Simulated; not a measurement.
## A series of single points on GaN

System: GaN (4 atoms in the cell).
Method: DFT PBE, scalar-relativistic, plane waves, PAW, PAW set soft_1, no spin polarisation.

The 7 runs differ only in the geometry, by a strain of the cell at fixed fractional positions. Against run 4, the strain is εxx = η and εzz = η. The structure derives from a Materials Project entry.

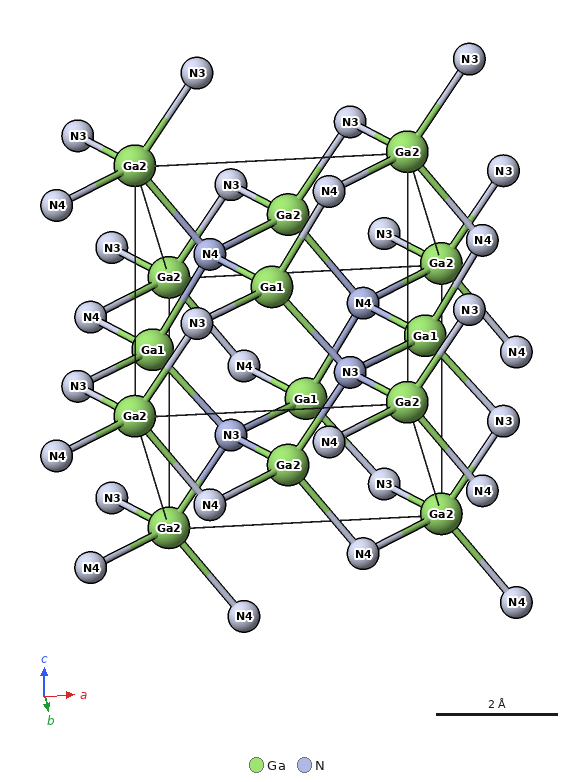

Figure 1. The structure of run 4 (ball-and-stick view of the cell 2 times as large as that of the calculation, set on its symmetry axes, seen at an oblique angle; neighbours outside the cell are drawn fainter; atoms are numbered from 1 in the order of the input).

### Input of run 4
```yaml
crystal:
  lattice:
    - [0.0, -2.2743528144, -2.2743528144]
    - [0.0, 2.2743528144, -2.2743528144]
    - [4.5487056288, 0.0, 0.0]
  atoms:
    - { symbol: Ga, position: [0.5131246128, 0.5131246128, 0.5] }
    - { symbol: Ga, position: [-0.0131246128, -0.0131246128, 0.0] }
    - { symbol: "N", position: [0.0074858941, 0.4925141059, 0.25] }
    - { symbol: "N", position: [0.4925141059, 0.0074858941, 0.75] }
basis:
  ecutwfc: 520.0
kpoints:
  mp_grid: { grid: [8, 8, 6] }
hamiltonian:
  xc: pbe
  pseudopotentials: { kind: paw, paw: { folder: soft_1 } }
scf:
  occupations: { method: gaussian, width: 0.05 }
output:
  forces: true
  stress: true
  eigenvalues: true
```

Command:
```bash
dft run input.yaml --threads 1 --pin off --max-ram 2048MiB --backend cpu --events-out ev --progress --plain --runs-dir out
```

Lattice vectors (Å) and fractional positions of run 4:
```
   0.000000   -2.274353   -2.274353
   0.000000    2.274353   -2.274353
   4.548706    0.000000    0.000000
Ga  0.513125  0.513125  0.500000
Ga -0.013125 -0.013125  0.000000
N   0.007486  0.492514  0.250000
N   0.492514  0.007486  0.750000
```

Run 2 differs from it as follows:
```diff
-    - [0.0, -2.2743528144, -2.2743528144]
-    - [0.0, 2.2743528144, -2.2743528144]
-    - [4.5487056288, 0.0, 0.0]
+    - [0.0, -2.2743528144, -2.2136275943]
+    - [0.0, 2.2743528144, -2.2136275943]
+    - [4.4272551885, 0.0, 0.0]
```

### Results, with one run withheld

```tsv
run	strain parameter η (%)	free energy per atom, from the lowest run given (meV)	pressure (GPa)	gap on the mesh (eV)
1	−4.0000	49.27	16.58	1.98
2	−2.6700	?	?	?
3	−1.3300	5.11	4.84	1.68
4	0.0000	0.00	−0.02	1.53
5	1.3300	4.84	−4.29	1.33
6	2.6700	18.89	−8.07	1.12
7	4.0000	41.11	−11.35	0.93
```

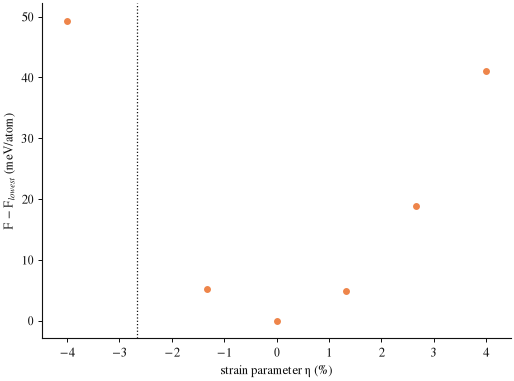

Figure 2. Free energy per atom of the runs given; the dotted line marks run 2.

Fit the runs given and predict run 2.

A cubic polynomial in the coordinate, fitted to the 6 runs given, misses them by at most 0.02 meV per atom. With x = η − 0.4450, it reads F = 0.5361 + 2.4783 x + 2.7399 x² − 0.063904 x³ (meV per atom). At run 2 it gives 21.33 meV per atom, and the run itself gives 21.27. The fit has its minimum at η = −0.0003 %. The gap on the mesh goes, without turning, from 1.98 eV in run 1 to 0.93 eV in run 7; run 2 has 1.83 eV. These are gaps of this functional on this mesh, which can miss the band edges; they aren't the measured gap.

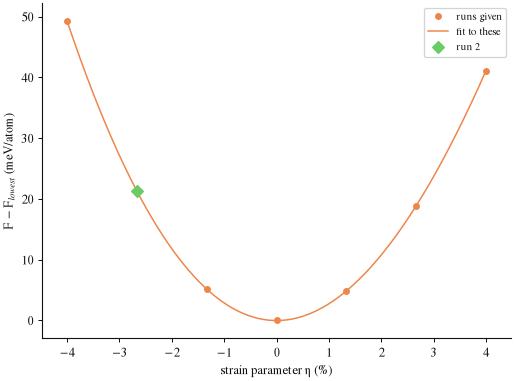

Figure 3. The fit and the withheld run.

### Output, shortened to warnings, some set-up lines, iterations and results (run 2)
```
Basis set: ecut = 520 eV, 1189 PW (Γ), exchange–correlation on 48×48×72 points (8 copies of the dense FFT grid, shifted against one another)
Symmetry: 4 space group operations
k-points: 84 of 384 (time reversal used)
Initial density: superposition of atomic densities (chi_scale 0.1, normalization cell, long waves kept (reshape's long-wave potential 0.00 eV rms))
[...]
SCF iter   1: F=—  HF=-8337.139920 eV  |F-HF|=—  |Δ(HF+E_count)|=         —  Δρ=1.15e-1  dr2=5.23e0  ethr=3.10e-3  ⟨swp⟩=4.5  Hψ=7274  notcnv=0
SCF iter   2: F=—  HF=-8335.775496 eV  |F-HF|=—  |Δ(HF+E_count)|=    1.36e0  Δρ=3.89e-2  dr2=3.84e-1  ethr=3.10e-3  ⟨swp⟩=2.2  Hψ=4369  notcnv=0
SCF iter   3: F=—  HF=-8335.717262 eV  |F-HF|=—  |Δ(HF+E_count)|=   5.82e-2  Δρ=1.25e-2  dr2=2.60e-2  ethr=1.07e-3  ⟨swp⟩=2.1  Hψ=2710  notcnv=0
SCF iter   4: F=—  HF=-8335.718671 eV  |F-HF|=—  |Δ(HF+E_count)|=   1.41e-3  Δρ=3.02e-3  dr2=2.76e-3  ethr=7.22e-5  ⟨swp⟩=2.0  Hψ=3668  notcnv=0
SCF iter   5: F=—  HF=-8335.715437 eV  |F-HF|=—  |Δ(HF+E_count)|=   3.23e-3  Δρ=3.03e-4  dr2=1.53e-5  ethr=7.68e-6  ⟨swp⟩=2.0  Hψ=3692  notcnv=0
SCF iter   6: F=—  HF=-8335.715480 eV  |F-HF|=—  |Δ(HF+E_count)|=   4.24e-5  Δρ=2.32e-5  dr2=1.55e-7  ethr=4.26e-8  ⟨swp⟩=2.2  Hψ=3203  notcnv=0
SCF iter   7: F=-8335.715480 eV  HF=-8335.715480 eV  |F-HF|=4.67e-9  |Δ(HF+E_count)|=   8.11e-8  Δρ=4.51e-6  dr2=1.02e-8  ethr=2.78e-10  ⟨swp⟩=5.0  Hψ=8545  notcnv=0
SCF 1 converged in 7 iterations: F = -8335.715480 eV  dr2 = 1.02e-8
SCF converged after 7 iterations
Free energy (F): -8335.715480 eV
Harris-Foulkes:  -8335.715480 eV  (|F-HF|=4.67e-9)
Internal energy: -8335.715480 eV  (E = F + TS)
E sigma→0 (E₀):  -8335.715480 eV
Fermi energy:    11.004273 eV
--- Per-component energies (eV) ---
  E_band       = 1.172221
  E_kinetic    = 483.473829
  E_local      = -2786.399078  (includes V_loc(G=0)·N_el)
  E_nonlocal   = -108.613532
  E_hartree    = 1774.384483
  E_xc         = -245.386446
  E_vxc        = -262.876609  (∫ρ·V_xc dr)
  E_paw        = -4249.762172  (= ΣΔE_a)
  E_vpaw       = -873.180915  (= ΣTr[D̂ρ^β])
  E_aug_tail   = -0.000034  (compensation charges beyond the density's cutoff)
  E_ewald      = -3203.412530
  E_smearing   = -0.000000  (= −TS)
  E_closure    = -0.000000  (closes the sum)
  Σ components = -8335.715480   (vs F -8335.715480, Δ=0.00e0)
--- Forces (eV/Å), atoms counted from 1 ---
  atom   1  Ga     0.00000000     0.00000000     0.55796688
  atom   2  Ga     0.00000000     0.00000000    -0.55796688
  atom   3  N      0.00000000     0.00783336    -0.00000000
  atom   4  N      0.00000000    -0.00783336    -0.00000000
  max |Σ_I F_I| component: 2.08e-17 eV/Å
--- Stress (GPa, compression-positive) ---
       11.723758       0.000000       0.000000
        0.000000       8.112127       0.000000
        0.000000       0.000000      11.279065
  P = ⅓ Tr σ = 10.3717 GPa (103.717 kbar)
```

Cost: 7 timed runs behind this (PBE single point; inputs of 4 atoms) needed 18 to 24 s of wall time each (median 19 s), on one thread of Arm Neoverse N1. The hosts were shared, and the program was a development build.
